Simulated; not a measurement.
Geometry relaxation, with input and output: CH10OSi2 (part 1 of 2)

The run: geometry relaxation of CH10OSi2. Method and program: RKS PBE0-D4/def2-SVP.

The input holds or restrains some coordinates. Figures and captions count atoms from 1; the log counts them from 0 in places.

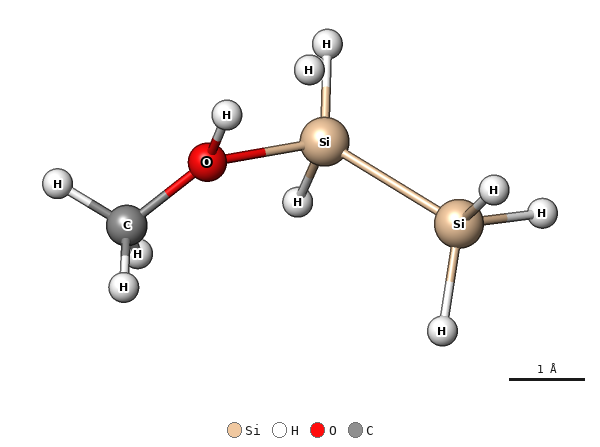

Figure 1. The input geometry (ball-and-stick view, seen on its broad side).

## Input
```yaml
crystal:
  periodic: [false, false, false]
  atoms:
    - {symbol: Si, position_ang: [-0.489600, -0.681400, 0.455000]}
    - {symbol: H, position_ang: [1.133700, -0.477200, 1.573100]}
    - {symbol: H, position_ang: [-1.339900, -0.861800, -0.764300]}
    - {symbol: H, position_ang: [-0.561600, -2.039500, 0.978200]}
    - {symbol: Si, position_ang: [-1.397400, 1.165300, 1.453600]}
    - {symbol: H, position_ang: [1.612000, -0.373800, 0.400200]}
    - {symbol: O, position_ang: [0.982400, -0.469900, -0.510200]}
    - {symbol: C, position_ang: [1.214100, -0.305100, -1.897900]}
    - {symbol: H, position_ang: [-1.570400, 2.300400, 0.533600]}
    - {symbol: H, position_ang: [-2.732900, 0.832400, 1.951100]}
    - {symbol: H, position_ang: [-0.653000, 1.712000, 2.589000]}
    - {symbol: H, position_ang: [0.300000, -0.561600, -2.428500]}
    - {symbol: H, position_ang: [2.018100, -0.970200, -2.217200]}
    - {symbol: H, position_ang: [1.484500, 0.730400, -2.115600]}
basis:
  gaussian: {orbitals: def2-SVP}
hamiltonian: {xc: pbe0, dispersion: d4}
relax: {f_tol: 0.04, max_steps: 150, escape_saddle: false, constraints: [{distance: [0, 6]}, {distance: [1, 5]}, {distance: [0, 1]}, {distance: [5, 6]}]}
```

Launched with:
```bash
dft run in.yaml --threads 8 --pin off --events-out ev --progress --plain --max-ram 19148MiB
```

## Output
```
Functional definition: PBE0
  name "PBE0"
  cite "Adamo & Barone, J. Chem. Phys. 110, 6158 (1999) doi:10.1063/1.478522"
  cite "Perdew, Burke & Ernzerhof, Phys. Rev. Lett. 77, 3865 (1996) doi:10.1103/PhysRevLett.77.3865"
  parent pbe
  parameter a = 0.25
  parameter kappa = 0.804
  parameter beta = 0.06672455060314922
  exchange = (1 - a)*pbe_x(kappa = kappa, mu = beta*pi^2/3) + a*exact_x
  correlation = pbe_c(beta = beta)
1203 factors; integrals over basis functions are off by at most 5.1e-4 eV
mean field evaluation 1: about -18979.3646 eV, gradient 3.4e1 eV
mean field evaluation 2: about -18978.1200 eV, gradient 4.4e1 eV
mean field evaluation 4: about -18981.8049 eV, gradient 1.9e0 eV
mean field evaluation 8: about -18981.8292 eV, gradient 5.7e-2 eV
mean field -18981.82918433 eV, -697.5693561783 hartree, gradient 2.0e-5 eV, S^2 0.000000; 0 other end points of the search recorded, 0 dependent functions left out
the calculation of the forces begins
reference -18981.82921665 eV, -697.5693573660 hartree; 26, 26 occupied and 88, 88 virtual orbitals, 1203 factors
relax step   1: F+E_penalty+E_count = -18982.07913546 eV  Δ(F+E_penalty+E_count) = +0.000e0 eV  max|allowed force component| = 6.900e-1 eV/Å  Δτ_max = 0.0000 Å  (24 SCF iters, accepted)
  distance Si 0 - O 6 held at 1.772887 Å   reaction = -3.6159e-1 eV/Å
  distance H 1 - H 5 held at 1.270888 Å   reaction = +6.5436e-1 eV/Å
  distance Si 0 - H 1 held at 1.981653 Å   reaction = +4.8791e-1 eV/Å
  distance H 5 - O 6 held at 1.111062 Å   reaction = -3.3524e-2 eV/Å
these checks for a lower state are left out or cut short: starts, cluster_reference, orbital_swaps, neighbouring_geometries, increment
1203 factors; integrals over basis functions are off by at most 5.1e-4 eV
mean field evaluation 16: about -18981.8694 eV, gradient 5.7e0 eV
mean field -18981.96751997 eV, -697.5744399193 hartree, gradient 1.1e-5 eV, S^2 0.000000; 0 other end points of the search recorded, 0 dependent functions left out
[... from here on the field's lines of each further geometry are left out, up to the last ...]
relax step   2: F+E_penalty+E_count = -18982.21490799 eV  Δ(F+E_penalty+E_count) = -1.358e-1 eV  max|allowed force component| = 3.169e-1 eV/Å  Δτ_max = 0.1933 Å  (26 SCF iters, accepted)
relax step   3: F+E_penalty+E_count = -18982.22165207 eV  Δ(F+E_penalty+E_count) = -6.744e-3 eV  max|allowed force component| = 2.956e-1 eV/Å  Δτ_max = 0.1953 Å  (24 SCF iters, accepted)
relax step   4: F+E_penalty+E_count = -18982.23895709 eV  Δ(F+E_penalty+E_count) = -1.731e-2 eV  max|allowed force component| = 2.285e-1 eV/Å  Δτ_max = 0.1161 Å  (23 SCF iters, accepted)
relax step   5: F+E_penalty+E_count = -18982.25549646 eV  Δ(F+E_penalty+E_count) = -1.654e-2 eV  max|allowed force component| = 5.196e-2 eV/Å  Δτ_max = 0.0655 Å  (23 SCF iters, accepted)
relax step   6: F+E_penalty+E_count = -18982.27051271 eV  Δ(F+E_penalty+E_count) = -1.502e-2 eV  max|allowed force component| = 1.209e-1 eV/Å  Δτ_max = 0.2000 Å  (25 SCF iters, accepted)
relax step   7: F+E_penalty+E_count = -18982.26943190 eV  Δ(F+E_penalty+E_count) = +1.081e-3 eV  max|allowed force component| = 4.132e-1 eV/Å  Δτ_max = 0.1950 Å  (25 SCF iters, rejected (line search))
relax step   8: F+E_penalty+E_count = -18982.27883004 eV  Δ(F+E_penalty+E_count) = -8.317e-3 eV  max|allowed force component| = 5.233e-2 eV/Å  Δτ_max = 0.0975 Å  (23 SCF iters, accepted)
relax step   9: F+E_penalty+E_count = -18982.28666769 eV  Δ(F+E_penalty+E_count) = -7.838e-3 eV  max|allowed force component| = 9.563e-2 eV/Å  Δτ_max = 0.0983 Å  (23 SCF iters, accepted)
relax step  10: F+E_penalty+E_count = -18982.29225401 eV  Δ(F+E_penalty+E_count) = -5.586e-3 eV  max|allowed force component| = 2.429e-1 eV/Å  Δτ_max = 0.1463 Å  (23 SCF iters, accepted)
relax step  11: F+E_penalty+E_count = -18982.29096115 eV  Δ(F+E_penalty+E_count) = +1.293e-3 eV  max|allowed force component| = 3.301e-1 eV/Å  Δτ_max = 0.1114 Å  (23 SCF iters, rejected (line search))
relax step  12: F+E_penalty+E_count = -18982.30120475 eV  Δ(F+E_penalty+E_count) = -8.951e-3 eV  max|allowed force component| = 1.227e-1 eV/Å  Δτ_max = 0.0556 Å  (23 SCF iters, accepted)
relax step  13: F+E_penalty+E_count = -18982.30878665 eV  Δ(F+E_penalty+E_count) = -7.582e-3 eV  max|allowed force component| = 2.962e-2 eV/Å  Δτ_max = 0.0998 Å  (23 SCF iters, accepted)
relax step  14: F+E_penalty+E_count = -18982.31371601 eV  Δ(F+E_penalty+E_count) = -4.929e-3 eV  max|allowed force component| = 9.232e-2 eV/Å  Δτ_max = 0.1493 Å  (22 SCF iters, accepted)
relax step  15: F+E_penalty+E_count = -18982.31348223 eV  Δ(F+E_penalty+E_count) = +2.338e-4 eV  max|allowed force component| = 1.101e-1 eV/Å  Δτ_max = 0.0872 Å  (23 SCF iters, rejected (line search))
relax step  16: F+E_penalty+E_count = -18982.31538265 eV  Δ(F+E_penalty+E_count) = -1.667e-3 eV  max|allowed force component| = 4.586e-2 eV/Å  Δτ_max = 0.0425 Å  (23 SCF iters, accepted)
relax step  17: F+E_penalty+E_count = -18982.31553486 eV  Δ(F+E_penalty+E_count) = -1.522e-4 eV  max|allowed force component| = 5.950e-2 eV/Å  Δτ_max = 0.0790 Å  (23 SCF iters, accepted)
relax step  18: F+E_penalty+E_count = -18982.31647877 eV  Δ(F+E_penalty+E_count) = -9.439e-4 eV  max|allowed force component| = 4.495e-2 eV/Å  Δτ_max = 0.0138 Å  (22 SCF iters, accepted)
relax step  19: F+E_penalty+E_count = -18982.31726784 eV  Δ(F+E_penalty+E_count) = -7.891e-4 eV  max|allowed force component| = 7.283e-3 eV/Å  Δτ_max = 0.0348 Å  (24 SCF iters, accepted)
relax step  20: F+E_penalty+E_count = -18982.31782241 eV  Δ(F+E_penalty+E_count) = -5.546e-4 eV  max|allowed force component| = 4.556e-2 eV/Å  Δτ_max = 0.0680 Å  (24 SCF iters, accepted)
relax step  21: F+E_penalty+E_count = -18982.31773883 eV  Δ(F+E_penalty+E_count) = +8.358e-5 eV  max|allowed force component| = 4.670e-2 eV/Å  Δτ_max = 0.0320 Å  (24 SCF iters, rejected (line search))
the calculation of the forces begins
reference -18982.06187899 eV, -697.5779075491 hartree; 26, 26 occupied and 88, 88 virtual orbitals, 1204 factors
relax step  22: F+E_penalty+E_count = -18982.31797419 eV  Δ(F+E_penalty+E_count) = -1.518e-4 eV  max|allowed force component| = 3.310e-2 eV/Å  Δτ_max = 0.0156 Å  (21 SCF iters, accepted)
```

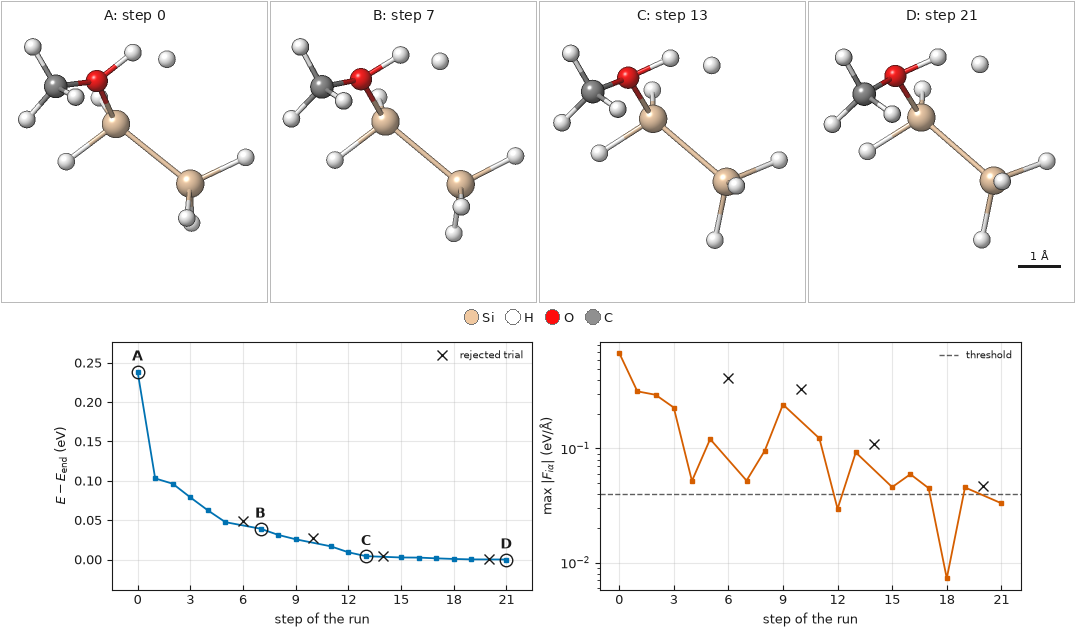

Figure 2. Frames of the restrained relaxation (ball-and-stick view, seen at a tilt) above the curves, on which the letters mark them (the first geometry is step 0 here and step 1 in the log).

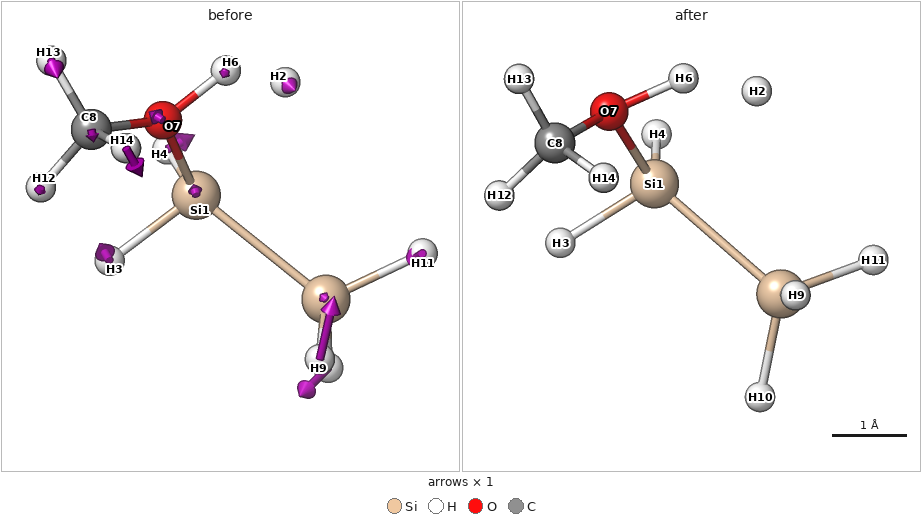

Figure 3. Before (left) and after (right) the restrained relaxation, at one scale (ball-and-stick view, seen at a tilt). The pink arrows give the displacements, at true length. H9 moves most after the best rigid fit: 0.95 Å. By element the largest moves are H 0.95 Å, O 0.28 Å, Si 0.20 Å, C 0.19 Å. Distances before and after: Si1–Si5 2.287 → 2.335 Å, Si5–H10 1.464 → 1.500 Å, Si1–H4 1.457 → 1.490 Å, Si5–H9 1.471 → 1.500 Å. Among the angles that change: H6–O7–C8 134.4° → 125.2°, H4–Si1–Si5 125.2° → 116.5°, Si1–Si5–H9 113.4° → 107.1°. The energy falls by 0.239 eV in 21 geometry steps. The largest force component left free by the constraints goes from 0.69 to 0.033 eV/Å. The line search rejected the trial steps at points 6, 10, 14, 20 (counted from 0) and went back. (Atoms are counted from 1 in the order of the input.)

```
  distance Si 0 - O 6 held at 1.772887 Å   reaction = -1.0947e0 eV/Å
  distance H 1 - H 5 held at 1.270888 Å   reaction = +6.7925e-1 eV/Å
  distance Si 0 - H 1 held at 1.981653 Å   reaction = +2.9651e-1 eV/Å
  distance H 5 - O 6 held at 1.111062 Å   reaction = -1.2425e-2 eV/Å
1204 factors; integrals over basis functions are off by at most 7.7e-4 eV
mean field -18982.06184651 eV, -697.5779063556 hartree, gradient 2.0e-5 eV, S^2 0.000000; 1 other end points of the search recorded, 0 dependent functions left out
the calculation of the forces begins
reference -18982.06187899 eV, -697.5779075491 hartree; 26, 26 occupied and 88, 88 virtual orbitals, 1204 factors
Total energy: -18982.31800667 eV, -697.5873200678 hartree
Atom 0 at    -0.398361    -0.851029     0.527363 Å, force    -0.625608     0.040583     0.812031 eV/Å
Atom 1 at     1.165873    -0.142607     1.516432 Å, force    -0.029577    -0.190514    -0.795683 eV/Å
Atom 2 at    -1.286054    -1.301710    -0.619757 Å, force     0.000167    -0.000718     0.000389 eV/Å
Atom 3 at    -0.393177    -2.021160     1.449105 Å, force     0.000727    -0.001160     0.000517 eV/Å
Atom 4 at    -1.322572     1.125399     1.357707 Å, force    -0.000421     0.004065     0.002500 eV/Å
Atom 5 at     1.538911    -0.301212     0.311923 Å, force    -0.198440     0.085243     0.647031 eV/Å
Atom 6 at     0.999971    -0.736913    -0.556506 Å, force     0.852998     0.077179    -0.693866 eV/Å
Atom 7 at     1.040624    -0.226743    -1.889912 Å, force     0.004483    -0.006043     0.033101 eV/Å
Atom 8 at    -0.647753     2.261056     0.646241 Å, force    -0.001146    -0.005298     0.001489 eV/Å
Atom 9 at    -2.797404     1.264196     1.120994 Å, force     0.001057     0.000378     0.000134 eV/Å
Atom 10 at    -1.045936     1.248897     2.820490 Å, force    -0.001589    -0.000056    -0.003006 eV/Å
Atom 11 at     0.161498    -0.600810    -2.429514 Å, force    -0.001038    -0.001612    -0.004856 eV/Å
Atom 12 at     1.955227    -0.590998    -2.375069 Å, force    -0.000887     0.002220     0.000088 eV/Å
Atom 13 at     1.029153     0.873635    -1.879398 Å, force    -0.000727    -0.004267     0.000131 eV/Å
Dipole moment:     0.225864     0.044118    -0.697556 e Å
```

## Trajectory as extended XYZ (Å, eV, eV/Å), 22 frames, from step=1 to step=22
```
14
Properties=species:S:1:pos:R:3:forces:R:3 step=1 energy=-18982.07913
Si   -0.4896   -0.6814    0.4550    0.6707  -0.2407   0.3314
H     1.1337   -0.4772    1.5731    0.0622   0.1317  -0.5724
H    -1.3399   -0.8618   -0.7643   -0.1920   0.1727  -0.4276
H    -0.5616   -2.0395    0.9782   -0.2686  -0.5024   0.5941
Si   -1.3974    1.1653    1.4536   -0.1088   0.1971   0.3518
H     1.6120   -0.3738    0.4002   -0.6173  -0.1214   0.6736
O     0.9824   -0.4699   -0.5102    0.5904   0.1550  -0.6853
C     1.2141   -0.3051   -1.8979    0.1487   0.0734  -0.0599
H    -1.5704    2.3004    0.5336   -0.0025   0.2549  -0.5496
H    -2.7329    0.8324    1.9511   -0.6900  -0.1907   0.1736
H    -0.6530    1.7120    2.5890    0.4205   0.0714   0.4607
H     0.3000   -0.5616   -2.4285   -0.2670  -0.0766  -0.1896
H     2.0181   -0.9702   -2.2172    0.1939  -0.1845  -0.0489
H     1.4845    0.7304   -2.1156    0.0597   0.2601  -0.0518
14
Properties=species:S:1:pos:R:3:forces:R:3 step=2 energy=-18982.21491
Si   -0.4574   -0.6699    0.4468   -0.4908   0.1076   0.7368
H     1.1340   -0.2841    1.5630   -0.0356  -0.4330  -0.9354
H    -1.3253   -0.7509   -0.8019    0.0014  -0.1039   0.0340
H    -0.6389   -1.9961    1.1073    0.0677  -0.0029  -0.0278
Si   -1.4464    1.1399    1.5433    0.1108   0.0069  -0.1901
H     1.5787   -0.4176    0.3799   -0.1608   0.3984   0.6451
O     0.9918   -0.4985   -0.5600    0.5905  -0.0949  -0.5131
C     1.2479   -0.3259   -1.9510    0.1348  -0.0179   0.0288
H    -1.5524    2.2126    0.4996   -0.0160   0.1057   0.0904
H    -2.8269    0.8162    2.0051   -0.1331  -0.0149   0.0260
H    -0.6323    1.6354    2.6863   -0.0118   0.0664   0.0864
H     0.3322   -0.5576   -2.5049   -0.0852  -0.0184  -0.0042
H     2.0454   -1.0138   -2.2588    0.0283  -0.0396  -0.0045
H     1.5495    0.7104   -2.1546   -0.0004   0.0403   0.0276
14
Properties=species:S:1:pos:R:3:forces:R:3 step=3 energy=-18982.22165
Si   -0.4497   -0.6565    0.4470   -0.4742  -0.3488   0.7569
H     1.1685   -0.4759    1.5765   -0.1612   0.3245  -1.0087
H    -1.3199   -0.7619   -0.8037    0.0283  -0.0346   0.0909
H    -0.6214   -1.9858    1.1110   -0.0759   0.0408  -0.0574
Si   -1.4546    1.1598    1.5428    0.1213   0.0426  -0.1313
H     1.5594   -0.2964    0.3806    0.0034  -0.3300   0.6974
O     0.9987   -0.4825   -0.5604    0.5413   0.2148  -0.6904
C     1.2493   -0.3361   -1.9625    0.0965   0.1226   0.1523
H    -1.5638    2.2558    0.5192   -0.0020   0.0228   0.1024
H    -2.8440    0.8311    1.9991    0.0180  -0.0298  -0.0273
H    -0.6513    1.6551    2.7003   -0.0422   0.0192   0.0182
H     0.3393   -0.6063   -2.5132   -0.0184  -0.0073   0.0677
H     2.0697   -1.0074   -2.2521   -0.0202  -0.0010   0.0337
H     1.5199    0.7070   -2.1846   -0.0149  -0.0360  -0.0044
14
Properties=species:S:1:pos:R:3:forces:R:3 step=4 energy=-18982.23896
Si   -0.4653   -0.6621    0.4461   -0.4975  -0.0019   0.8721
H     1.1774   -0.3985    1.5226   -0.1425   0.0797  -0.9199
H    -1.4137   -0.7836   -0.7439    0.1774  -0.0620  -0.0089
H    -0.6269   -1.9643    1.1616   -0.0289   0.0203  -0.0706
Si   -1.4348    1.1720    1.5451    0.0034  -0.0396   0.0080
H     1.5602   -0.3353    0.3124   -0.2704  -0.1712   0.6581
O     0.9565   -0.5158   -0.6028    0.8813   0.1341  -0.3176
C     1.2686   -0.3499   -1.9786   -0.2285   0.0964  -0.0487
H    -1.5202    2.3309    0.5964    0.0294   0.0024   0.0056
H    -2.8385    0.8145    1.9336   -0.0156   0.0128  -0.0243
H    -0.6987    1.6131    2.7674    0.0144  -0.0070  -0.0010
H     0.3916   -0.6679   -2.5639    0.1967   0.0005  -0.0228
H     2.1510   -0.9591   -2.2128   -0.0726  -0.1074  -0.0802
H     1.4928    0.7061   -2.1832   -0.0467   0.0430  -0.0499
14
Properties=species:S:1:pos:R:3:forces:R:3 step=5 energy=-18982.25550
Si   -0.4588   -0.6672    0.4549   -0.4174  -0.0377   0.7325
H     1.1704   -0.3860    1.5474   -0.1336  -0.0291  -0.9304
H    -1.3555   -0.8005   -0.7690    0.0293  -0.0183   0.0092
H    -0.6271   -1.9841    1.1366   -0.0115   0.0094   0.0110
Si   -1.4389    1.1672    1.5372    0.0047  -0.0095  -0.0187
H     1.5737   -0.3605    0.3424   -0.2397  -0.0190   0.6225
O     0.9715   -0.5053   -0.5800    0.8192   0.0986  -0.4636
C     1.2520   -0.3349   -1.9663    0.0272   0.0201   0.0292
H    -1.5282    2.3073    0.5666    0.0258   0.0084   0.0046
H    -2.8400    0.8242    1.9434   -0.0216   0.0000  -0.0095
H    -0.6815    1.6296    2.7370    0.0015  -0.0055   0.0265
H     0.3621   -0.6234   -2.5388   -0.0145  -0.0129  -0.0055
H     2.0981   -0.9823   -2.2382   -0.0520   0.0060  -0.0077
H     1.5022    0.7159   -2.1733   -0.0175  -0.0105   0.0000
14
Properties=species:S:1:pos:R:3:forces:R:3 step=6 energy=-18982.27051
Si   -0.4432   -0.6888    0.4575   -0.4067   0.0180   0.8123
H     1.1679   -0.2876    1.5393   -0.1017  -0.1186  -0.8758
H    -1.3173   -0.8781   -0.7713   -0.0235  -0.0145   0.0079
H    -0.6014   -1.9802    1.1903    0.0314   0.0248   0.0022
Si   -1.4235    1.1542    1.5182   -0.0735   0.0858   0.0760
H     1.5844   -0.3180    0.3389   -0.2787   0.0071   0.5981
O     0.9940   -0.5551   -0.5719    0.8130   0.0549  -0.4912
C     1.2162   -0.3350   -1.9607   -0.0285  -0.0136  -0.1209
H    -1.3392    2.3531    0.6129    0.0152  -0.0702   0.0351
H    -2.8832    0.8933    1.7791    0.0865   0.0346  -0.0453
H    -0.7543    1.5065    2.8126   -0.0520  -0.0510  -0.0793
H     0.3171   -0.6586   -2.5058    0.0739   0.0613   0.0374
H     2.0760   -0.9382   -2.2876   -0.0356   0.0357   0.0423
H     1.4067    0.7326   -2.1515   -0.0201  -0.0543   0.0013
```

The PBE0-D4/def2-SVP run behind this (14 atoms in its input) needed 23 s of wall time on 8 threads of Arm Neoverse V1. The host was shared, and the program was a development build.
